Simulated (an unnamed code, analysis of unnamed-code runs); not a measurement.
# A hop of F in CsCaF3 (Pm-3m), charge 0, part 2 of 3

Aim: the barrier of one jump in CsCaF3 (Pm-3m) at charge 0: V_F hop (3.2 Å). The model is a cell of 60 host atoms with 1 F taken out; F is the atom that moves.

unnamed code; plane-wave PAW DFT, PBEsol; nudged elastic band between two relaxed defect structures.

So far: Starting point; Relaxation of the start point, charge 0; Relaxation of the end point, charge 0.

## (4) Nudged elastic band, charge 0

5 movable images are laid between the ends on a pair-potential path, which keeps atoms from colliding in the first guess. Each image feels the true force across the path and a spring force along it. The highest image is set to climb to the top of the path.

This step: plane-wave PAW DFT, PBEsol; nudged elastic band between two relaxed defect structures.

Input file q0_M1.neb/input.yaml:

```yaml
crystal:
  lattice:
    - [8.98746481, 4.4937324, 0.0]
    - [-8.98746481, 8.98746481, 0.0]
    - [0.0, 0.0, 8.98746481]
  atoms:
    - { symbol: Cs, position: [-1.997e-05, 0.00026694, 0.00026001] }
    - { symbol: Cs, position: [0.33304195, 0.33303267, 0.00023054] }
    - { symbol: Cs, position: [0.6665203, 0.16642703, 0.00024105] }
    - { symbol: Ca, position: [-0.00040892, 0.25008641, 0.2504001] }
    - { symbol: Ca, position: [0.33324753, 0.08334324, 0.25040691] }
    - { symbol: Ca, position: [0.66468576, 0.41489699, 0.25040282] }
    - { symbol: F, position: [0.16647895, 0.16674969, 0.25038201] }
    - { symbol: F, position: [0.50000553, -6.885e-05, 0.25043916] }
    - { symbol: F, position: [0.83147303, 0.33218539, 0.25044431] }
    - { symbol: F, position: [0.1662272, 0.41677768, 0.25041147] }
    - { symbol: F, position: [0.49941219, 0.24944794, 0.25036991] }
    - { symbol: F, position: [0.83324021, 0.08334498, 0.25040666] }
    - { symbol: F, position: [-0.00018735, 0.24975277, 0.0003498] }
    - { symbol: F, position: [0.33324921, 0.08331571, 0.00041796] }
    - { symbol: F, position: [0.66517299, 0.4152658, 0.00079548] }
    - { symbol: Cs, position: [-2.245e-05, 0.000263, 0.50055286] }
    - { symbol: Cs, position: [0.33307409, 0.33310255, 0.50062437] }
    - { symbol: Cs, position: [0.66650732, 0.16642229, 0.50055924] }
    - { symbol: Ca, position: [3.694e-05, 0.24958802, 0.7504109] }
    - { symbol: Ca, position: [0.33324735, 0.08333997, 0.7504018] }
    - { symbol: Ca, position: [0.66664378, 0.41664527, 0.75042972] }
    - { symbol: F, position: [0.16614481, 0.16602118, 0.75044384] }
    - { symbol: F, position: [0.50032981, 0.0006442, 0.75034871] }
    - { symbol: F, position: [0.83352393, 0.33325602, 0.75042811] }
    - { symbol: F, position: [0.16870607, 0.41548265, 0.75032769] }
    - { symbol: F, position: [0.49965965, 0.25011531, 0.75039983] }
    - { symbol: F, position: [0.83322815, 0.08335179, 0.7503887] }
    - { symbol: F, position: [-0.00021285, 0.24971477, 0.50046285] }
    - { symbol: F, position: [0.33325243, 0.0833793, 0.50038937] }
    - { symbol: F, position: [0.66531895, 0.41532437, 0.50000645] }
    - { symbol: Cs, position: [0.00242807, 0.49878952, -0.00308206] }
    - { symbol: Cs, position: [0.33342577, 0.83358408, 0.00019215] }
    - { symbol: Cs, position: [0.66421426, 0.66810459, -0.00313425] }
    - { symbol: Ca, position: [0.00180697, 0.75178433, 0.25039941] }
    - { symbol: Ca, position: [0.33324805, 0.58334348, 0.25040448] }
    - { symbol: Ca, position: [0.66690443, 0.91660179, 0.25040082] }
    - { symbol: F, position: [0.16776053, 0.66820893, 0.25034691] }
    - { symbol: F, position: [0.498761, 0.49849687, 0.25049597] }
    - { symbol: F, position: [0.83502219, 0.83450108, 0.2503045] }
    - { symbol: F, position: [0.16706647, 0.91724701, 0.25048975] }
    - { symbol: F, position: [0.50027431, 0.7499077, 0.25038661] }
    - { symbol: F, position: [0.00127214, 0.75139104, 0.00080042] }
    - { symbol: F, position: [0.33332374, 0.58335157, 0.00032228] }
    - { symbol: F, position: [0.66668903, 0.9169889, 0.00033973] }
    - { symbol: Cs, position: [0.00227633, 0.49858774, 0.50394047] }
    - { symbol: Cs, position: [0.3334514, 0.83365096, 0.50057918] }
    - { symbol: Cs, position: [0.66406465, 0.66788993, 0.50387081] }
    - { symbol: Ca, position: [-0.00014706, 0.75004355, 0.75037895] }
    - { symbol: Ca, position: [0.33324784, 0.58334157, 0.75040225] }
    - { symbol: Ca, position: [0.66645999, 0.9171001, 0.75039116] }
    - { symbol: F, position: [0.1660169, 0.66606872, 0.75038583] }
    - { symbol: F, position: [0.50045244, 0.50058783, 0.75038638] }
    - { symbol: F, position: [0.83301053, 0.83347048, 0.75042858] }
    - { symbol: F, position: [0.16685597, 0.9165592, 0.75036765] }
    - { symbol: F, position: [0.49779618, 0.75119705, 0.75048672] }
    - { symbol: F, position: [0.8332265, 0.58335534, 0.75045046] }
    - { symbol: F, position: [0.0012428, 0.75138743, 0.50001211] }
    - { symbol: F, position: [0.33316127, 0.58333349, 0.50048323] }
    - { symbol: F, position: [0.66669357, 0.91690077, 0.50045151] }
basis:
  ecutwfc: 420
  xc_grid: 2
hamiltonian:
  xc: pbesol
kpoints:
  mp_grid: { grid: [1, 1, 1], shift: [0.25, 0.25, 0.25] }
magnetization:
  spin_polarized: true
  initial_magnetization: 1
  spin_locking: { lock_magnetization: hard }
scf:
  occupations: { method: fixed }
  max_iter: 100
output:
  forces: true
neb:
  images: 5
  f_tol: 0.04
  climbing: true
  initial_path: idpp
  max_iterations: 45
  order_check: false
  final_atoms:
    - { symbol: Cs, position: [-0.00013023, 7.029e-05, 0.00057882] }
    - { symbol: Cs, position: [0.33077676, 0.33076906, -0.00336669] }
[... 3 atom lines left out ...]
    - { symbol: Ca, position: [0.66845331, 0.41575697, 0.25039092] }
[... 2 atom lines left out ...]
    - { symbol: F, position: [0.83374304, 0.33275361, 0.25043149] }
[... 1 atom line left out ...]
    - { symbol: F, position: [0.50156395, 0.2496911, 0.2503502] }
[... 3 atom lines left out ...]
    - { symbol: F, position: [0.66774402, 0.41601654, 0.00075841] }
[... 14 atom lines left out ...]
    - { symbol: F, position: [0.66780488, 0.41601567, 0.50003014] }
[... 2 atom lines left out ...]
    - { symbol: Cs, position: [0.66895386, 0.669259, -0.00331376] }
    - { symbol: Ca, position: [-0.00081175, 0.7501261, 0.25037501] }
    - { symbol: Ca, position: [0.33128937, 0.58436404, 0.25042472] }
[... 2 atom lines left out ...]
    - { symbol: F, position: [0.83400045, 0.58246414, 0.2502915] }
    - { symbol: F, position: [0.83281649, 0.83341338, 0.25038788] }
[... 1 atom line left out ...]
    - { symbol: F, position: [0.49820689, 0.75039187, 0.25046591] }
[... 5 atom lines left out ...]
    - { symbol: Cs, position: [0.66904545, 0.66936085, 0.50415154] }
[... 11 atom lines left out ...]
    - { symbol: F, position: [0.66656966, 0.91696663, 0.50045103] }
```

Run with:

```
> dft run input.yaml --threads 32 --pin off --max-ram 84787MiB --backend cuda --events-out ev --progress --plain --runs-dir out --max-vram 78GiB
```

Numbers of over 12 decimals in the logs are rounded to 6 here.

Log:

```text
Warning: neb: disabling space-group detection — the band's intermediate images generally break the endpoint symmetry, so the full k-mesh is solved, and no spatial operation symmetrises the density, ex [...]
[...]
Crystal: 59 atoms, lattice volume = 1088.937 Å³
Basis set: ecut = 420 eV, 21293 PW (Γ), exchange–correlation on 144×180×128 points (8 copies of the dense FFT grid, shifted against one another)
Bands: 296, of which v1, the nominal top of the filled ones, is band 237 counted from 1 (236 counted from 0)
[...]
spin=Collinear: Resta preconditioning applied to the charge; magnetization (m = ρ↑ − ρ↓) channel mixes plain (no charge-response kernel on spin).
SCF iter   2: F=—  HF=-116682.195540 eV  |F-HF|=—  |Δ(HF+E_count)|=    7.75e1  Δρ=1.87e-2 (↑1.87e-2 ↓1.83e-2)  dr2=2.50e1  dr2_m=4.01e-2  M=1.000 μB ∫|m|=1.067 μB  β_m=0.33  ethr=3.10e-3  ⟨swp⟩=6.0  H [...]
[...]
SCF iter  12: F=-116674.407761 eV  HF=-116674.407761 eV  |F-HF|=1.32e-8  |Δ(HF+E_count)|=   2.13e-8  Δρ=8.82e-7 (↑8.69e-7 ↓8.82e-7)  dr2=2.14e-8  dr2_m=1.71e-11  M=1.000 μB ∫|m|=1.014 μB  ethr=2.11e-1 [...]
SCF 1 converged in 12 iterations: F = -116674.407761 eV  dr2 = 2.14e-8
[...]
SCF 8 converged in 9 iterations: F = -116674.160857 eV  dr2 = 1.57e-8
[...]
SCF 20 converged in 10 iterations: F = -116673.091843 eV  dr2 = 6.02e-9
[...]
SCF 32 converged in 6 iterations: F = -116674.247878 eV  dr2 = 5.72e-8
[...]
SCF 36 converged in 10 iterations: F = -116674.413455 eV  dr2 = 2.06e-8
[...]
```

The job ended after 22 s (1 × NVIDIA GB200 with 32 threads of Arm Neoverse V2, shared host; peak memory 2.6 GiB).

The path, image by image:

| image | path (Å) | energy (eV) | F38: x, y, z (Å) |
| --- | --- | --- | --- |
| 0 | 0.000 | 0.0000 | 0.002, 6.722, 2.251 |
| 1 | 0.608 | 0.1710 | 0.095, 7.261, 2.253 |
| 2 | 1.216 | 0.7950 | 0.394, 7.770, 2.252 |
| 3 | 1.823 | 1.3090 | 0.773, 8.218, 2.252 |
| 4 | 2.427 | 0.7810 | 1.216, 8.596, 2.252 |
| 5 | 3.031 | 0.1600 | 1.728, 8.889, 2.252 |
| 6 | 3.635 | -0.0050 | 2.261, 8.983, 2.249 |

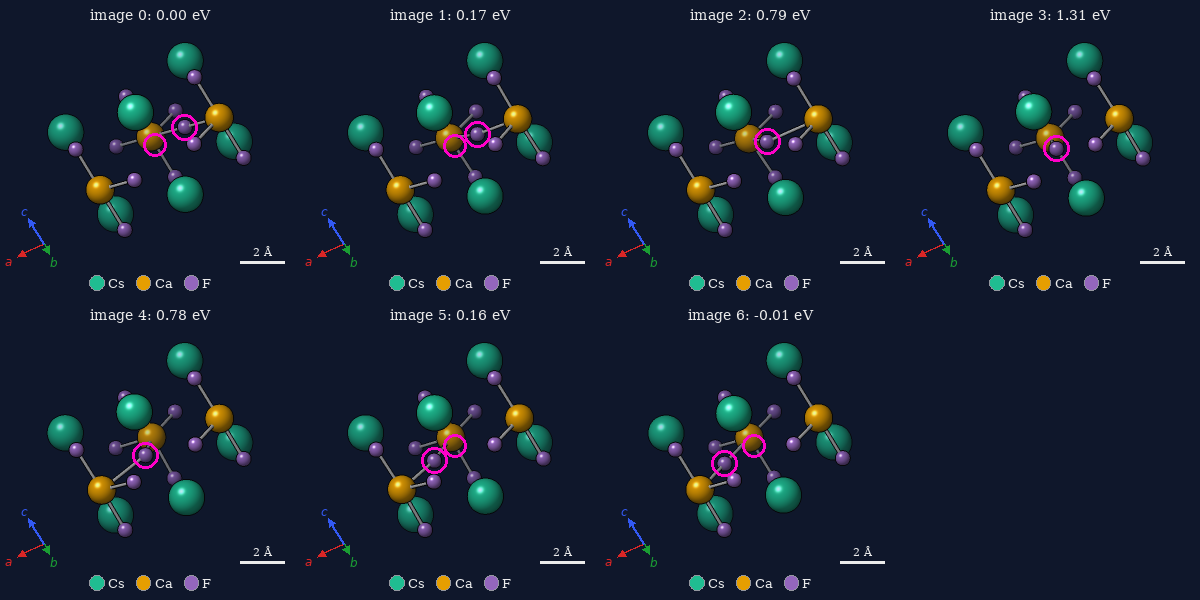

Images along the path; F38 is ringed. A ring with no atom in it marks the middle of the ideal hop.

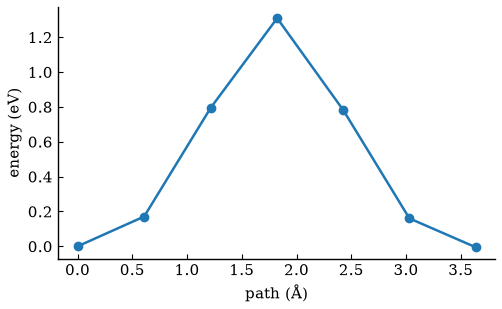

Energy along the path.

Read from the output:

- free energy: -116673.0986 eV
- total moment: 1 μB
- integral of the absolute spin density: 1.042 μB
- spin contamination: 0.001651
- barrier forward: 1.309 eV
- barrier backward: 1.315 eV
- end less start: -0.005694 eV
- hop length: 3.196 Å

Track of the atom that was set to move:

| image | x (Å) | y (Å) | z (Å) | nearest neighbour | distance (Å) |
| --- | --- | --- | --- | --- | --- |
| 0 | 0.002 | 6.722 | 2.251 | Ca | 2.243 |
| 1 | 0.095 | 7.261 | 2.253 | Ca | 2.232 |
| 2 | 0.394 | 7.77 | 2.252 | Ca | 2.158 |
| 3 | 0.773 | 8.218 | 2.252 | Ca | 2.118 |
| 4 | 1.216 | 8.596 | 2.252 | Ca | 2.161 |
| 5 | 1.728 | 8.889 | 2.252 | Ca | 2.231 |
| 6 | 2.261 | 8.983 | 2.249 | Ca | 2.242 |

The band met its tolerance of 0.04 eV/Å after 6 iterations, with image 3 on top (the start counts as 0). F38, which moves farthest between the ends, has 2 Ca at 2.24 Å nearest at the start and 1 Ca at 2.12 Å at the top.

## (5) Single point at the start point, PBEsol, denser k-mesh

Three single points on a mesh of more k-points (start, top, end) test the sampling. The start is shown; top and end are run alike.

This step: plane-wave PAW DFT, PBEsol; single point of a defect supercell on a structure of the PBEsol path.

Input file q0_M1.start.mesh/input.yaml:

```yaml
crystal:
  lattice:
    - [8.98746481, 4.4937324, 0.0]
    - [-8.98746481, 8.98746481, 0.0]
    - [0.0, 0.0, 8.98746481]
  atoms:
    - { symbol: Cs, position: [-1.997e-05, 0.00026694, 0.00026001] }
    - { symbol: Cs, position: [0.33304195, 0.33303267, 0.00023054] }
[... 3 atom lines left out ...]
    - { symbol: Ca, position: [0.66468576, 0.41489699, 0.25040282] }
[... 2 atom lines left out ...]
    - { symbol: F, position: [0.83147303, 0.33218539, 0.25044431] }
[... 1 atom line left out ...]
    - { symbol: F, position: [0.49941219, 0.24944794, 0.25036991] }
[... 3 atom lines left out ...]
    - { symbol: F, position: [0.66517299, 0.4152658, 0.00079548] }
[... 14 atom lines left out ...]
    - { symbol: F, position: [0.66531895, 0.41532437, 0.50000645] }
[... 2 atom lines left out ...]
    - { symbol: Cs, position: [0.66421426, 0.66810459, -0.00313425] }
    - { symbol: Ca, position: [0.00180697, 0.75178433, 0.25039941] }
    - { symbol: Ca, position: [0.33324805, 0.58334348, 0.25040448] }
[... 2 atom lines left out ...]
    - { symbol: F, position: [0.498761, 0.49849687, 0.25049597] }
    - { symbol: F, position: [0.83502219, 0.83450108, 0.2503045] }
[... 1 atom line left out ...]
    - { symbol: F, position: [0.50027431, 0.7499077, 0.25038661] }
[... 5 atom lines left out ...]
    - { symbol: Cs, position: [0.66406465, 0.66788993, 0.50387081] }
[... 11 atom lines left out ...]
    - { symbol: F, position: [0.66669357, 0.91690077, 0.50045151] }
basis:
  ecutwfc: 420
  xc_grid: 2
hamiltonian:
  xc: pbesol
kpoints:
  mp_grid: { grid: [2, 2, 2], shift: [0.5, 0.5, 0.5] }
magnetization:
  spin_polarized: true
  initial_magnetization: 1
  spin_locking: { lock_magnetization: hard }
scf:
  occupations: { method: fixed }
  max_iter: 100
output:
  forces: true
  eigenvalues: true
checkpoint:
  write: "../q0_M1.start.mesh.run"
  compress: false
  write_wavefunctions: false
  write_every: 100000
```

Log:

```text
[...]
Crystal: 59 atoms, lattice volume = 1088.937 Å³
Basis set: ecut = 420 eV, 21293 PW (Γ), exchange–correlation on 144×180×128 points (8 copies of the dense FFT grid, shifted against one another)
Bands: 296, of which v1, the nominal top of the filled ones, is band 237 counted from 1 (236 counted from 0)
[...]
SCF iter   1: F=—  HF=-116759.627879 eV  |F-HF|=—  |Δ(HF+E_count)|=         —  Δρ=9.68e-2 (↑9.68e-2 ↓9.61e-2)  dr2=3.74e2  dr2_m=5.41e-2  M=1.000 μB ∫|m|=1.079 μB  β_m=0.30  ethr=3.10e-3  ⟨swp⟩=7.5  H [...]
[...]
SCF iter   2: F=—  HF=-116682.555361 eV  |F-HF|=—  |Δ(HF+E_count)|=    7.71e1  Δρ=1.91e-2 (↑1.91e-2 ↓1.87e-2)  dr2=2.60e1  dr2_m=3.97e-2  M=1.000 μB ∫|m|=1.064 μB  β_m=0.33  ethr=3.10e-3  ⟨swp⟩=6.0  H [...]
[...]
SCF iter   5: F=—  HF=-116674.376580 eV  |F-HF|=—  |Δ(HF+E_count)|=   5.12e-2  Δρ=2.03e-3 (↑2.03e-3 ↓2.01e-3)  dr2=1.30e-1  dr2_m=7.96e-5  M=1.000 μB ∫|m|=1.014 μB  β_m=0.67  ethr=1.35e-4  ⟨swp⟩=3.2   [...]
SCF iter   6: F=—  HF=-116674.395666 eV  |F-HF|=—  |Δ(HF+E_count)|=   1.91e-2  Δρ=4.03e-4 (↑3.99e-4 ↓4.03e-4)  dr2=8.65e-3  dr2_m=1.20e-5  M=1.000 μB ∫|m|=1.014 μB  β_m=0.83  ethr=2.75e-5  ⟨swp⟩=4.8   [...]
[...]
SCF 1 converged in 12 iterations: F = -116674.407082 eV  dr2 = 3.71e-8
[...]
SCF converged after 12 iterations
[...]
```

Run time: 2.7 s. Hardware: 1 × NVIDIA GB200 with 32 threads; peak memory 1.5 GiB; 12 s of CPU time.

Numbers from this step:

```
free energy                           : -116674.4071 eV
total moment                          : 1 μB
integral of the absolute spin density : 1.014 μB
spin contamination                    : 6.48e-4
```

## (6) Barrier from single points, PBEsol, denser k-mesh

Analysis of the runs above: barrier from PBEsol single points on the PBEsol path.

It gives:

```yaml
barrier_forward: 1.303 eV
barrier_backward: 1.304 eV
end_less_start: -6.79e-4 eV
```

This gives 1.303 eV against the band's 1.309 eV (backward 1.304 against 1.315 eV). This mesh holds only the band's own point and its sign variants, so it tests the average over those and no finer sampling.

## (7) Single point at the start point, r2SCAN

Three single points with a meta-GGA, at its higher cutoff of 500 eV, show what it does to the barrier on the path found. The start is shown; top and end are run alike.

This step: plane-wave PAW DFT, r2SCAN; single point of a defect supercell on a structure of the PBEsol path.

q0_M1.start.r2scan/input.yaml, as its differences from q0_M1.start.mesh/input.yaml of step 5:

```diff
@@ -32,8 +32,8 @@
 basis:
-  ecutwfc: 420
+  ecutwfc: 500
   xc_grid: 2
 hamiltonian:
-  xc: pbesol
+  xc: r2scan
 kpoints:
-  mp_grid: { grid: [2, 2, 2], shift: [0.5, 0.5, 0.5] }
+  mp_grid: { grid: [1, 1, 1], shift: [0.25, 0.25, 0.25] }
 magnetization:
@@ -49,3 +49,3 @@
 checkpoint:
-  write: "../q0_M1.start.mesh.run"
+  write: "../q0_M1.start.r2scan.run"
   compress: false
```

Log:

```text
Warning: This run holds its total moment fixed (magnetization.spin_locking.lock_magnetization: hard) and mixes its density by anderson or broyden (scf.mixing.algorithm, typed or taken by auto). Slabs  [...]
[...]
Crystal: 59 atoms, lattice volume = 1088.937 Å³
Basis set: ecut = 500 eV, 27587 PW (Γ), exchange–correlation on 150×192×144 points (8 copies of the dense FFT grid, shifted against one another)
Bands: 296, of which v1, the nominal top of the filled ones, is band 237 counted from 1 (236 counted from 0)
[...]
k-points: 1
[...]
SCF iter   1: F=—  HF=-118606.710137 eV  |F-HF|=—  |Δ(HF+E_count)|=         —  Δρ=7.52e-2 (↑7.52e-2 ↓7.43e-2)  dr2=2.21e2  dr2_τ=1.09e0  dr2_m=6.27e-2  M=1.000 μB ∫|m|=1.108 μB  β_m=1.20  ethr=3.10e-3 [...]
[...]
SCF iter   2: F=—  HF=-118557.785123 eV  |F-HF|=—  |Δ(HF+E_count)|=    4.89e1  Δρ=2.23e-2 (↑2.23e-2 ↓2.22e-2)  dr2=3.18e1  dr2_τ=1.01e0  dr2_m=5.37e-3  M=1.000 μB ∫|m|=1.106 μB  β_m=1.20  ethr=3.10e-3 [...]
[...]
SCF 1 converged in 18 iterations: F = -118548.613166 eV  dr2 = 4.20e-9
[...]
SCF converged after 18 iterations
[...]
```

Run time: 2.9 s. Hardware: 1 × NVIDIA GB200 with 32 threads; peak memory 1.6 GiB.

This step gave:

```yaml
free_energy: -118548.6132 eV
total_moment: 1 μB
integral_of_the_absolute_spin_density: 1.022 μB
spin_contamination: 4.92e-4
```

## (8) Barrier from single points, r2SCAN

Analysis of the runs above: barrier from r2SCAN single points on the PBEsol path.

It gives:

- barrier forward: 1.629 eV
- barrier backward: 1.633 eV
- end less start: -0.004377 eV

This gives 1.629 eV against the band's 1.309 eV.

[end of part 2 of 3]

[Logs are printed without paths, hosts, clocks, repeated set-up lines and the standing remarks that a program may print on its own settings, such as how far it seeks lower states.]

[Hosts, paths, dates, database ids (printed as entryN), source tags and the programs' standing remarks are cut or masked in the printed files.]
